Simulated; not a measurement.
**H4NO2STa: a spread of methods and bases**

How do the results and run time of H4NO2STa respond when the settings are drawn wide?

Program: an electronic-structure code, Gaussian basis. Level of theory: the settings change from run to run. These are calculated values, not measurements.

## Step 1: The molecule

The structure was relaxed beforehand with PBE0-D4 in a triple-zeta def2 set. Ta takes a core potential in def2 sets; no spin-orbit term is included.

SMILES `[NH2][Ta]([OH])([OH])=[S]`, 9 atoms, charge 0, spin multiplicity 1.

Atoms are counted from 1 here; the program's logs count them from 0.

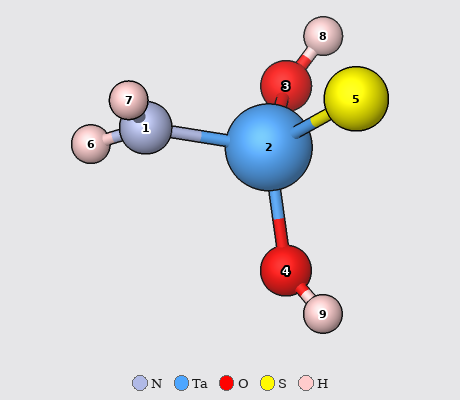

The geometry (nitrogen light blue, tantalum blue, oxygen red, sulfur yellow, hydrogen pink); atoms are numbered from 1 in the order of the file.

## Step 2: r2SCANh/def2-mTZVPP

Options: finite nuclei, D3(BJ) with three-body dispersion, the search for lower states set to full.

Input file in.yaml:

```yaml
crystal:
  periodic: [false, false, false]
  atoms:
    - {symbol: N, position_ang: [-0.277725, 0.759416, -1.429866]}
    - {symbol: Ta, position_ang: [0.136887, -0.037729, 0.322153]}
    - {symbol: O, position_ang: [1.115235, -1.645683, 0.067589]}
    - {symbol: O, position_ang: [-1.480664, -0.508626, 1.199234]}
    - {symbol: S, position_ang: [1.268355, 1.444912, 1.427858]}
    - {symbol: H, position_ang: [-0.800091, 0.288210, -2.155076]}
    - {symbol: H, position_ang: [-0.004479, 1.682517, -1.729223]}
    - {symbol: H, position_ang: [2.019356, -1.870494, 0.288392]}
    - {symbol: H, position_ang: [-1.888273, -0.158822, 1.991839]}
basis:
  gaussian: {orbitals: def2-mTZVPP, nuclear_model: gaussian}
hamiltonian: {xc: {name: r2SCANh}, dispersion: d3bjatm}
scf: {lower_state_search: full}
output: {forces: true}
```

On the command line:

```bash
dft run in.yaml --threads 2 --pin off --events-out ev --progress --plain --max-ram 32768MiB --backend cpu
```

The program printed:

```text
Functional definition: r2SCANh
  name "r2SCANh"
  cite "Bursch, Neugebauer, Ehlert & Grimme, J. Chem. Phys. 156, 134105 (2022) doi:10.1063/5.0086040"
  cite "Furness, Kaplan, Ning, Perdew & Sun, J. Phys. Chem. Lett. 11, 8208 (2020) doi:10.1021/acs.jpclett.0c02405"
  cite "Furness, Kaplan, Ning, Perdew & Sun, J. Phys. Chem. Lett. 11, 9248 (2020) doi:10.1021/acs.jpclett.0c03077"
  parent r2scan
  parameter a = 0.1
  parameter k0 = 0.174
  parameter k1 = 0.065
  parameter a1 = 4.9479
  exchange = (1 - a)*r2scan_x(k0 = k0, k1 = k1, a1 = a1) + a*exact_x
  correlation = r2scan_c
1273 factors; their error is unknown
mean field evaluation 1: about -18025.2903 eV, gradient 9.6e1 eV
mean field evaluation 2: about -17964.7339 eV, gradient 2.0e2 eV
mean field evaluation 4: about -18038.7055 eV, gradient 2.7e1 eV
mean field evaluation 8: about -18040.7658 eV, gradient 1.8e-1 eV
mean field evaluation 16: about -18040.7902 eV, gradient 9.2e-4 eV
mean field evaluation 32: about -17989.3300 eV, gradient 6.5e1 eV
mean field evaluation 64: about -18040.7902 eV, gradient 3.0e-2 eV
mean field -18040.79015634 eV, -662.9868097588 hartree, gradient 5.8e-5 eV, S^2 0.000000; 3 other end points of the search recorded, 0 dependent functions left out
the calculation of the forces begins
reference -18040.79016512 eV, -662.9868100815 hartree; 28, 28 occupied and 127, 127 virtual orbitals, 1273 factors
Total energy: -18040.85468983 eV, -662.9891813208 hartree
Atom 0 at    -0.277725     0.759416    -1.429866 Å, force    -0.042450     0.055768    -0.152974 eV/Å
Atom 1 at     0.136887    -0.037729     0.322153 Å, force    -0.029463     0.029345    -0.098077 eV/Å
Atom 2 at     1.115235    -1.645683     0.067589 Å, force     0.057420    -0.292351    -0.081958 eV/Å
Atom 3 at    -1.480664    -0.508626     1.199234 Å, force    -0.262848    -0.152045     0.057933 eV/Å
Atom 4 at     1.268355     1.444912     1.427858 Å, force     0.220112     0.290838     0.213170 eV/Å
Atom 5 at    -0.800091     0.288210    -2.155076 Å, force     0.005220     0.012543    -0.000553 eV/Å
Atom 6 at    -0.004479     1.682517    -1.729223 Å, force    -0.008876    -0.009036    -0.011838 eV/Å
Atom 7 at     2.019356    -1.870494     0.288392 Å, force     0.050918     0.023538     0.028238 eV/Å
Atom 8 at    -1.888273    -0.158822     1.991839 Å, force     0.009966     0.041401     0.046061 eV/Å
Dipole moment:    -0.231603    -0.212131    -0.317945 e Å
```

It took 15 s on 2 threads of AMD EPYC 7R13, shared host.

Largest force 0.422 eV/Å, dipole 2.15 D.

## Step 3: B97M-V/def2-TZVP

This run has multiplicity 3, high accuracy, the search for lower states set to light.

Edit in.yaml of step 2 so:

```diff
@@ -13,5 +13,6 @@
 basis:
-  gaussian: {orbitals: def2-mTZVPP, nuclear_model: gaussian}
-hamiltonian: {xc: {name: r2SCANh}, dispersion: d3bjatm}
-scf: {lower_state_search: full}
-output: {forces: true}
+  gaussian: {orbitals: def2-TZVP}
+magnetization: {spin_polarized: true, initial_magnetization: 2}
+hamiltonian: {xc: {name: B97M-V}}
+accuracy: high
+scf: {lower_state_search: light}
```

The command is unchanged.

The program printed:

```text
Functional definition: B97M-V
  name "B97M-V"
  cite "Mardirossian & Head-Gordon, J. Chem. Phys. 142, 074111 (2015) doi:10.1063/1.4907719"
  cite "Becke, J. Chem. Phys. 107, 8554 (1997) doi:10.1063/1.475007"
  cite "Vydrov & Van Voorhis, J. Chem. Phys. 133, 244103 (2010) doi:10.1063/1.3521275"
  # Of w^i u^j: cxij and so on, Table III.
  parameter cx00 = 1.000
  parameter cx01 = 1.308
  parameter cx02 = 1.901
  parameter cx10 = 0.416
  parameter cx11 = 3.070
  parameter css00 = 1.000
  parameter css02 = -1.855
  parameter css10 = -5.668
  parameter css32 = -20.497
  parameter css42 = -20.364
  parameter cos00 = 1.000
  parameter cos01 = 1.573
  parameter cos03 = -6.298
  parameter cos10 = 2.535
  parameter cos32 = -6.427
  parameter b = 6.0
  parameter c = 0.01
  gx(w, u) = cx00 + cx01*u + cx02*u^2 + (cx10 + cx11*u)*w
  gss(w, u) = css00 + css02*u^2 + css10*w + (css32*w^3 + css42*w^4)*u^2
  gos(w, u) = cos00 + cos01*u + cos03*u^3 + cos10*w + cos32*w^3*u^2
  exchange = spin_sum(e_x_unif_s*gx(b97_w, b97_u_x))
  correlation = spin_sum(e_c_pw_mod_same_spin*gss(b97_w, b97_u_same))
      + integral(e_c_pw_mod_opposite_spin*gos(b97_w_opposite, b97_u_opposite)) + vv10(b, c)
3453 factors; integrals over basis functions are off by at most 7.6e-7 eV
mean field evaluation 1: about -18016.9133 eV, gradient 7.4e1 eV
mean field evaluation 2: about -17886.2890 eV, gradient 1.7e2 eV
mean field evaluation 4: about -18030.7022 eV, gradient 3.0e1 eV
mean field evaluation 8: about -18036.4701 eV, gradient 5.1e0 eV
mean field evaluation 16: about -18036.6431 eV, gradient 2.3e-1 eV
mean field evaluation 32: about -18036.8935 eV, gradient 1.3e-6 eV
mean field evaluation 64: about -18036.2313 eV, gradient 5.8e0 eV
mean field evaluation 96: about -18036.4273 eV, gradient 1.2e0 eV
mean field evaluation 128: about -18036.8358 eV, gradient 3.3e-1 eV
mean field -18036.89352925 eV, -662.8436113546 hartree, gradient 2.4e-8 eV, S^2 2.007927; 10 other end points of the search recorded, 0 dependent functions left out
reference -18036.89353612 eV, -662.8436116069 hartree; 29, 27 occupied and 165, 167 virtual orbitals, 3453 factors
Total energy: -18036.89353612 eV, -662.8436116069 hartree
```

It took 4.9 min on 2 threads of AMD EPYC 7R13, shared host; peak memory 2.1 GiB.

⟨S²⟩ 2.008.

## Step 4: PBE/ANO-RCC-VTZP

Options: atoms shaken by 0.03 Å, the search for lower states set to full.

Input file in.yaml:

```yaml
crystal:
  periodic: [false, false, false]
  atoms:
    - {symbol: N, position_ang: [-0.283521, 0.733932, -1.370380]}
    - {symbol: Ta, position_ang: [0.190525, -0.026506, 0.286458]}
    - {symbol: O, position_ang: [1.145314, -1.701994, 0.091532]}
    - {symbol: O, position_ang: [-1.485135, -0.486068, 1.209761]}
    - {symbol: S, position_ang: [1.222677, 1.419608, 1.418668]}
    - {symbol: H, position_ang: [-0.783195, 0.282099, -2.143563]}
    - {symbol: H, position_ang: [0.019585, 1.617606, -1.723569]}
    - {symbol: H, position_ang: [1.979352, -1.889179, 0.277512]}
    - {symbol: H, position_ang: [-1.883455, -0.163738, 2.001937]}
basis:
  gaussian: {orbitals: ANO-RCC-VTZP}
hamiltonian: {xc: {name: PBE}}
scf: {lower_state_search: full}
output: {forces: true}
```

On the command line:

```bash
dft run in.yaml --threads 2 --pin off --events-out ev --progress --plain --max-ram 32768MiB --backend cuda --devices 0, --max-vram 18GiB
```

The program printed:

```text
Functional definition: PBE
  name "PBE"
  cite "Perdew, Burke & Ernzerhof, Phys. Rev. Lett. 77, 3865 (1996) doi:10.1103/PhysRevLett.77.3865"
  parent pbe
  parameter kappa = 0.804
  parameter beta = 0.06672455060314922
  exchange = pbe_x(kappa = kappa, mu = beta*pi^2/3)
  correlation = pbe_c(beta = beta)
2191 factors; their error is unknown
mean field evaluation 1: about -441180.8977 eV, gradient 1.3e2 eV
mean field evaluation 2: about -440890.2572 eV, gradient 4.0e2 eV
mean field evaluation 4: about -441203.8088 eV, gradient 3.9e1 eV
mean field evaluation 8: about -441206.2155 eV, gradient 2.2e0 eV
mean field evaluation 16: about -441206.1653 eV, gradient 1.2e-2 eV
mean field evaluation 32: about -441144.1117 eV, gradient 1.1e2 eV
mean field evaluation 64: about -441206.2219 eV, gradient 1.1e-1 eV
mean field evaluation 96: about -441206.1653 eV, gradient 3.5e-3 eV
mean field -441206.16532476 eV, -16214.0275154049 hartree, gradient 3.4e-5 eV, S^2 0.000000; 2 other end points of the search recorded, 0 dependent functions left out
the calculation of the forces begins
reference -441206.16540397 eV, -16214.0275183158 hartree; 58, 58 occupied and 226, 226 virtual orbitals, 2191 factors
Total energy: -441206.16540397 eV, -16214.0275183158 hartree
Relativity: scalar
Atom 0 at    -0.283521     0.733932    -1.370380 Å, force    -0.683064     0.346112    -2.378194 eV/Å
Atom 1 at     0.190525    -0.026506     0.286458 Å, force    -1.808399    -3.253054     2.184992 eV/Å
Atom 2 at     1.145314    -1.701994     0.091532 Å, force    -6.239041     2.001881    -1.444864 eV/Å
Atom 3 at    -1.485135    -0.486068     1.209761 Å, force     1.529942    -0.294906    -1.799245 eV/Å
Atom 4 at     1.222677     1.419608     1.418668 Å, force     1.139500     1.381194     0.833239 eV/Å
Atom 5 at    -0.783195     0.282099    -2.143563 Å, force     0.021760    -0.172330     0.327555 eV/Å
Atom 6 at     0.019585     1.617606    -1.723569 Å, force     0.298170     0.914935    -0.129996 eV/Å
Atom 7 at     1.979352    -1.889179     0.277512 Å, force     6.108662    -1.435947     1.392326 eV/Å
Atom 8 at    -1.883455    -0.163738     2.001937 Å, force    -0.367531     0.512115     1.014187 eV/Å
Dipole moment:    -0.119814    -0.027559    -0.419653 e Å
```

Wall time 12 s (1 × H100 (card shared with other runs) with 2 threads of AMD EPYC 7R13, shared host); peak host memory 1.1 GiB.

Largest force 6.710 eV/Å, dipole 2.10 D.

## Step 5: rPW86-PBE/ANO-RCC-VTZP

Options: a grid of angular degree 23, a point charge of -1.00 e beside it, rVV10 dispersion, high accuracy.

Input file in.yaml:

```yaml
crystal:
  periodic: [false, false, false]
  atoms:
    - {symbol: N, position_ang: [-0.277725, 0.759416, -1.429866]}
    - {symbol: Ta, position_ang: [0.136887, -0.037729, 0.322153]}
    - {symbol: O, position_ang: [1.115235, -1.645683, 0.067589]}
    - {symbol: O, position_ang: [-1.480664, -0.508626, 1.199234]}
    - {symbol: S, position_ang: [1.268355, 1.444912, 1.427858]}
    - {symbol: H, position_ang: [-0.800091, 0.288210, -2.155076]}
    - {symbol: H, position_ang: [-0.004479, 1.682517, -1.729223]}
    - {symbol: H, position_ang: [2.019356, -1.870494, 0.288392]}
    - {symbol: H, position_ang: [-1.888273, -0.158822, 1.991839]}
basis:
  gaussian: {orbitals: ANO-RCC-VTZP, final_grid: {core_spheres: 8, valence_spheres: 7, degree: 23}, point_charges: [{charge: -1.00, position_ang: [6.283, 0.802, -0.192]}]}
hamiltonian: {xc: {name: rPW86-PBE}, dispersion: rvv10}
accuracy: high
output: {forces: true}
```

The command is unchanged.

The program printed:

```text
Functional definition: rPW86-PBE+rVV10
  name "rPW86-PBE+rVV10"
  cite "Murray, Lee & Langreth, J. Chem. Theory Comput. 5, 2754 (2009) doi:10.1021/ct900365q"
  cite "Perdew, Burke & Ernzerhof, Phys. Rev. Lett. 77, 3865 (1996) doi:10.1103/PhysRevLett.77.3865"
  cite "Vydrov & Van Voorhis, J. Chem. Phys. 133, 244103 (2010) doi:10.1063/1.3521275"
  cite "Sabatini, Gorni & de Gironcoli, Phys. Rev. B 87, 041108(R) (2013) doi:10.1103/PhysRevB.87.041108"
  parent "pbe"
  exchange = rpw86_x
  correlation = pbe_c + rvv10(6.3, 0.0093)
5381 factors; integrals over basis functions are off by at most 5.7e-9 eV
mean field evaluation 1: about -441280.6829 eV, gradient 1.4e2 eV
mean field evaluation 2: about -440983.8853 eV, gradient 4.1e2 eV
mean field evaluation 4: about -441306.0870 eV, gradient 4.1e1 eV
mean field evaluation 8: about -441308.6032 eV, gradient 4.1e0 eV
mean field evaluation 16: about -441308.6429 eV, gradient 1.7e-3 eV
mean field -441308.64291717 eV, -16217.7934974642 hartree, gradient 1.5e-8 eV, S^2 0.000000; 0 other end points of the search recorded, 0 dependent functions left out
the calculation of the forces begins
reference -441308.64293948 eV, -16217.7934982840 hartree; 58, 58 occupied and 226, 226 virtual orbitals, 5381 factors
Total energy: -441308.64293948 eV, -16217.7934982840 hartree
Relativity: scalar
Atom 0 at    -0.277725     0.759416    -1.429866 Å, force    -0.151056     0.105547    -0.097581 eV/Å
Atom 1 at     0.136887    -0.037729     0.322153 Å, force     0.630988     0.301041    -0.055402 eV/Å
Atom 2 at     1.115235    -1.645683     0.067589 Å, force    -0.342311    -0.349964    -0.110118 eV/Å
Atom 3 at    -1.480664    -0.508626     1.199234 Å, force    -0.617420    -0.415199     0.044859 eV/Å
Atom 4 at     1.268355     1.444912     1.427858 Å, force     0.013015     0.168177     0.146783 eV/Å
Atom 5 at    -0.800091     0.288210    -2.155076 Å, force    -0.091761    -0.113417    -0.212148 eV/Å
Atom 6 at    -0.004479     1.682517    -1.729223 Å, force     0.115133     0.219689    -0.106384 eV/Å
Atom 7 at     2.019356    -1.870494     0.288392 Å, force     0.584375    -0.031011     0.069803 eV/Å
Atom 8 at    -1.888273    -0.158822     1.991839 Å, force    -0.129269     0.166098     0.336929 eV/Å
Dipole moment:     0.084974    -0.127986    -0.285790 e Å
```

Wall time 2.1 min (1 × H100 (card shared with other runs) with 2 threads of AMD EPYC 7R13, shared host); peak host memory 1.7 GiB.

Largest force 0.745 eV/Å, dipole 1.56 D.

(Continued in part 2 of 2.)
